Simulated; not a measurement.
**Single-point calculation of Ti**

- system: Ti (P6/mmm, 3 atoms in the cell)
- method: DFT PBEsol, scalar-relativistic, plane waves, PAW, PAW set soft_1, no spin polarisation

The structure derives from a Materials Project entry. Figures and captions count atoms from 1; the log counts them from 0 in places.

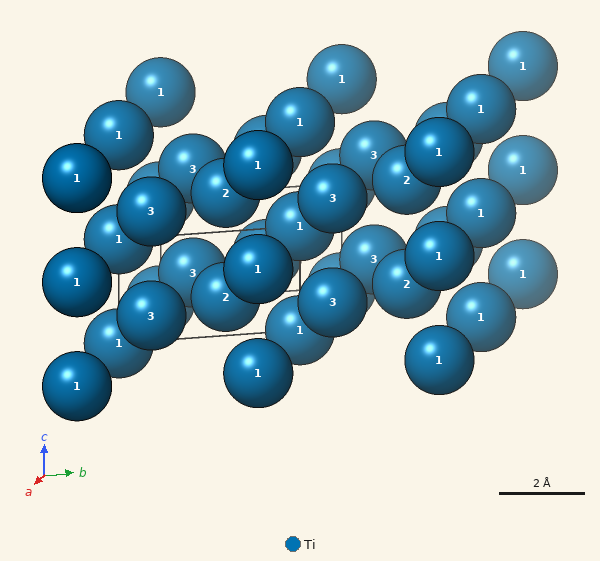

Fig. 1: The input geometry (spheres-only view of the cell of the calculation, repeated 2 × 2 × 2, seen slightly off an axis; atoms are numbered from 1 in the order of the input). An atom can appear more than once, as a periodic image.

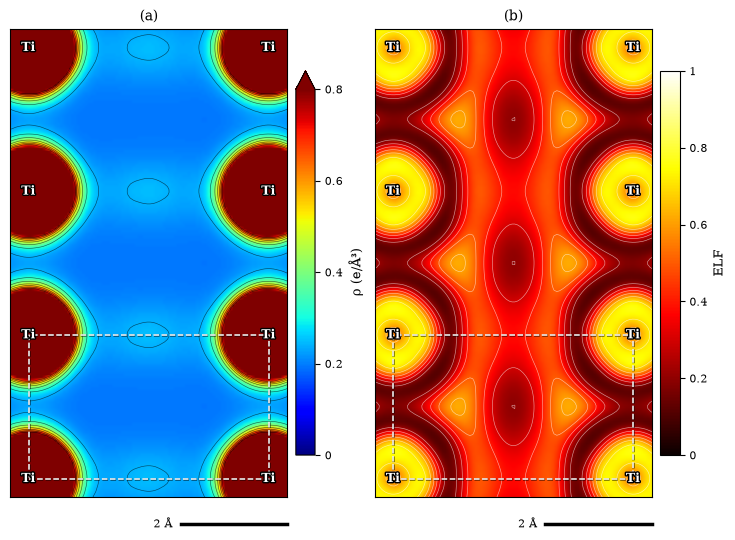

Fig. 2: (a) valence pseudo-density; (b) ELF on the (100) plane of the conventional cell. Ti–Ti (2.69 Å): the density is about 0.23 e/Å³ at the midpoint; the ELF is about 0.20 at the midpoint (no shared electron pair). Away from the nuclei the density in this plane falls to 0.19 e/Å³ at its lowest. The strong features right at Ti lie inside the PAW spheres (semicore, d or f shells) and say nothing about bonding. The fields are those of the smooth PAW valence density.

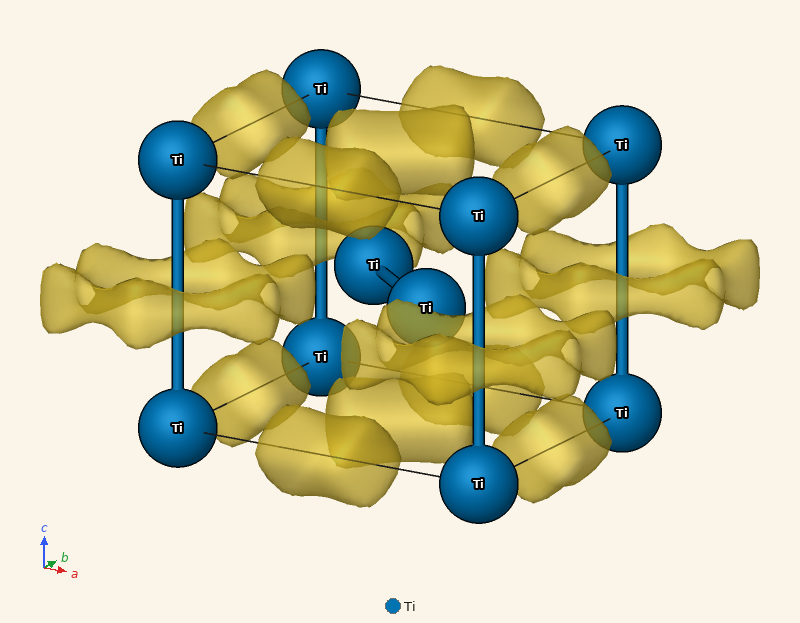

Fig. 3: Isosurface of the electron localisation function at 0.55 (yellow), seen slightly off an axis. Core shells and regions of very low density are left out. Sticks mark near contacts. The outline is the cell set on symmetry axes. Profiles from the grid: Ti–Ti (2.59 Å): the ELF is about 0.10 at the midpoint (no localised pair between them). Ti–Ti (2.69 Å): the ELF is about 0.15 at the midpoint; no shared electron pair.

These pictures come from the run below.

The input
```yaml
crystal:
  lattice:
    - [4.4878, 0.0, 0.0]
    - [-2.2439, 3.8865488071, 0.0]
    - [0.0, 0.0, 2.5297]
  atoms:
    - { symbol: Ti, position: [0.0, 0.0, 0.0] }
    - { symbol: Ti, position: [0.3333333333, 0.6666666667, 0.5] }
    - { symbol: Ti, position: [0.6666666667, 0.3333333333, 0.5] }
basis:
  ecutwfc: 520.0
kpoints:
  mp_grid: { grid: [12, 12, 14] }
hamiltonian:
  xc: pbesol
  pseudopotentials: { kind: paw, paw: { folder: soft_1 } }
scf:
  occupations: { method: gaussian, width: 0.15 }
output:
  forces: true
  stress: true
  eigenvalues: true
  write_density: true
  write_potential: true
  elf: true
  volumetric_format: npy
```

Launched with:
```bash
dft run input.yaml --threads 2 --pin off --max-ram 4096MiB --backend cpu --events-out ev --progress --plain --runs-dir out
```

What the program printed
```
Warning: [file] the record states the generating functional pbe (its physics header spells it `PBE`), which answers neither for hamiltonian.xc's functional nor for the pbesol family's — results may be inconsistent (PPs are generated against a specific XC)
Engine: dft, x86_64-unknown-linux-gnu
Pseudopotentials: kind: paw
Pseudopotential: Ti, paw, valence charge 12, recommended cutoff 420 eV (normal), [file]
Functional definition: PBEsol
  exchange = pbesol_x
  correlation = pbesol_c
Crystal: 3 atoms, lattice volume = 44.123 Å³
Basis set: ecut = 520 eV, 1203 PW (Γ), exchange–correlation on 72×72×40 points (8 copies of the dense FFT grid, shifted against one another)
Bands: 22, of which v1, the nominal top of the filled ones, is band 18 counted from 1 (17 counted from 0)
Symmetry: 24 space group operations
Space group: P6/mmm (ITA 191), of the structure as read, at distance tolerance 3.5e-5 Å
k-points: 152 of 2016
Non-local potential: Ti, projectors of the file, l = 0: 3, l = 1: 2, l = 2: 3, l = 3: 1
PAW form: soft (Blöchl's): semilocal exchange-correlation on the pseudo side does not see the compensation charge
PAW frozen core: Ti, regenerated for the run's functional, and the local potential with it (the file was generated under x = pbe(κ = 0.804, μ = 0.2195149727645171), c = pbe(β = 0.06672455060314922))
PAW one-centre angular grid: Ti, 590 points (default); XC on 64 Gauss nodes
Initial density: superposition of atomic densities (chi_scale 0.1, normalization cell)
Initial wavefunctions: pseudopotential atomic-orbital guess
Functional: x = pbesol(κ = 0.804, μ = 0.12345679012345678), c = pbesol(β = 0.046)
SCF iter   1: F=—  HF=-7421.912044 eV  |F-HF|=—  |Δ(HF+E_count)|=         —  Δρ=6.35e-2  dr2=1.81e0  ethr=3.10e-3  ⟨swp⟩=3.3  Hψ=11538  notcnv=0
preconditioner: auto → none  [metal: Δε(μ)=0.005 eV  Ē_g=3.001 eV  σ=0.150 eV  W_gap=0.02  n_scr=8 (ndim 8)  ℏωp=19.4 eV  f_vac=0.000  D(μ)=2.97/eV (n_scr^D=32)  sad-step TF]
SCF iter   2: F=—  HF=-7421.465707 eV  |F-HF|=—  |Δ(HF+E_count)|=   4.46e-1  Δρ=3.38e-2  dr2=5.67e-1  ethr=3.10e-3  ⟨swp⟩=2.0  Hψ=5900  notcnv=0
SCF iter   3: F=—  HF=-7421.309440 eV  |F-HF|=—  |Δ(HF+E_count)|=   1.56e-1  Δρ=2.94e-3  dr2=4.52e-3  ethr=1.57e-3  ⟨swp⟩=2.6  Hψ=5932  notcnv=0
SCF iter   4: F=—  HF=-7421.310060 eV  |F-HF|=—  |Δ(HF+E_count)|=   6.20e-4  Δρ=8.53e-4  dr2=4.52e-4  ethr=1.25e-5  ⟨swp⟩=2.3  Hψ=5154  notcnv=0
SCF iter   5: F=—  HF=-7421.310053 eV  |F-HF|=—  |Δ(HF+E_count)|=   7.06e-6  Δρ=3.36e-4  dr2=7.67e-5  ethr=1.26e-6  ⟨swp⟩=2.3  Hψ=4897  notcnv=0
SCF iter   6: F=—  HF=-7421.310051 eV  |F-HF|=—  |Δ(HF+E_count)|=   1.57e-6  Δρ=4.97e-5  dr2=9.48e-7  ethr=2.13e-7  ⟨swp⟩=2.4  Hψ=4973  notcnv=0
SCF iter   7: F=—  HF=-7421.310051 eV  |F-HF|=—  |Δ(HF+E_count)|=   2.32e-7  Δρ=1.79e-5  dr2=1.12e-7  ethr=2.78e-10  ⟨swp⟩=8.1  Hψ=20853  notcnv=0
SCF iter   8: F=-7421.310051 eV  HF=-7421.310051 eV  |F-HF|=1.26e-10  |Δ(HF+E_count)|=   1.46e-8  Δρ=1.26e-6  dr2=2.65e-10  ethr=2.78e-10  ⟨swp⟩=6.0  Hψ=16226  notcnv=0
SCF 1 converged in 8 iterations: F = -7421.310051 eV  dr2 = 2.65e-10
  greatest PAW one-centre occupation: 0.999 electrons in one spin orbital (limit 2), on the Ti atom at site 0 (counted from 0), in its partial waves of l = 0
SCF converged after 8 iterations
Free energy (F): -7421.310051 eV
Harris-Foulkes:  -7421.310051 eV  (|F-HF|=1.26e-10)
Internal energy: -7421.258159 eV  (E = F + TS)
E sigma→0 (E₀):  -7421.284105 eV
Entropy (-TS):   -0.051892 eV (-17.297 meV/atom)
Fermi energy:    15.696183 eV
--- Per-component energies (eV) ---
  E_band       = -371.688911
  E_kinetic    = 857.584337
  E_local      = -2356.858512  (includes V_loc(G=0)·N_el)
  E_nonlocal   = 188.980593
  E_hartree    = 952.888356
  E_xc         = -349.918283
  E_vxc        = -440.548544  (∫ρ·V_xc dr)
  E_paw        = -3055.159354  (= ΣΔE_a)
  E_vpaw       = -526.622826  (= ΣTr[D̂ρ^β])
  E_aug_tail   = -0.000089  (compensation charges beyond the density's cutoff)
  E_ewald      = -3659.193361
  E_core_change = 0.418154  (= ΣΔE_core)
  E_smearing   = -0.051892  (= −TS)
  E_closure    = 0.000000  (closes the sum)
  Σ components = -7421.310051   (vs F -7421.310051, Δ=0.00e0)
--- Forces (eV/Å), atoms counted from 1 ---
  atom   1  Ti     0.00000000     0.00000000     0.00000000
  atom   2  Ti    -0.00000000     0.00000000     0.00000000
  atom   3  Ti    -0.00000000    -0.00000000     0.00000000
  max |Σ_I F_I| component: 1.30e-16 eV/Å
--- Stress (GPa, compression-positive) ---
       11.324849       0.000000       0.000000
       -0.000000      11.324849       0.000000
        0.000000       0.000000      29.107730
  P = ⅓ Tr σ = 17.2525 GPa (172.525 kbar)
--- Band table (eV; the first three rows and the last of 152) ---
  k-point 0: bands = ["-40.4541", "-40.2359", "-40.0703", "-16.9367", "-16.9367", "-16.9320", "-16.9320", "-16.1638", "-16.1341", "-16.1341", "-15.9789", "-15.9231", "9.4872", "13.5322", "14.9243", "14.9243", "14.9914", "14.9914", "15.2840", "15.9243", "17.1544", "17.1544"]
  k-point 1: bands = ["-40.4426", "-40.2286", "-40.0612", "-16.9279", "-16.9279", "-16.9195", "-16.9195", "-16.2247", "-16.1328", "-16.1328", "-16.0452", "-15.9824", "9.6384", "13.6965", "14.8458", "14.8458", "14.9423", "14.9423", "15.5112", "16.0913", "17.1576", "17.1576"]
  k-point 2: bands = ["-40.4097", "-40.2082", "-40.0356", "-16.9030", "-16.9030", "-16.8838", "-16.8838", "-16.3931", "-16.2291", "-16.1467", "-16.1299", "-16.1299", "10.0736", "14.1446", "14.6126", "14.6126", "14.7972", "14.7972", "16.1694", "16.5867", "17.1734", "17.1734"]
  k-point 151: bands = ["-40.1954", "-39.9941", "-39.9941", "-17.3903", "-17.2388", "-17.2388", "-16.7181", "-16.5929", "-16.5929", "-16.4472", "-16.4472", "-16.0405", "12.5831", "14.1040", "14.1040", "14.4485", "14.4485", "15.2081", "16.7159", "16.7159", "16.9694", "16.9694"]
```

Results in brief

```json
{"quantity": "outcome", "value": "converged"}
{"quantity": "space group (tolerance 0.01 Å)", "value": "P6/mmm (191)"}
{"quantity": "electrons treated", "value": "36"}
{"quantity": "free energy", "value": "−7421.3101 eV"}
{"quantity": "Fermi energy", "value": "15.696 eV"}
{"quantity": "gap on the k-point mesh", "value": "none (metallic)"}
{"quantity": "pressure", "value": "17.25 GPa"}
{"quantity": "largest force (length of the vector)", "value": "under 0.001 eV/Å"}
{"quantity": "hardware", "value": "2 threads of Intel Xeon (Granite Rapids), 32 GiB of memory available, shared host"}
{"quantity": "wall time", "value": "4.1 s (CPU time 7.9 s)"}
{"quantity": "peak memory", "value": "0.5 GiB"}
```

Notes

Warnings of the run: the PAW datasets were made with another functional.
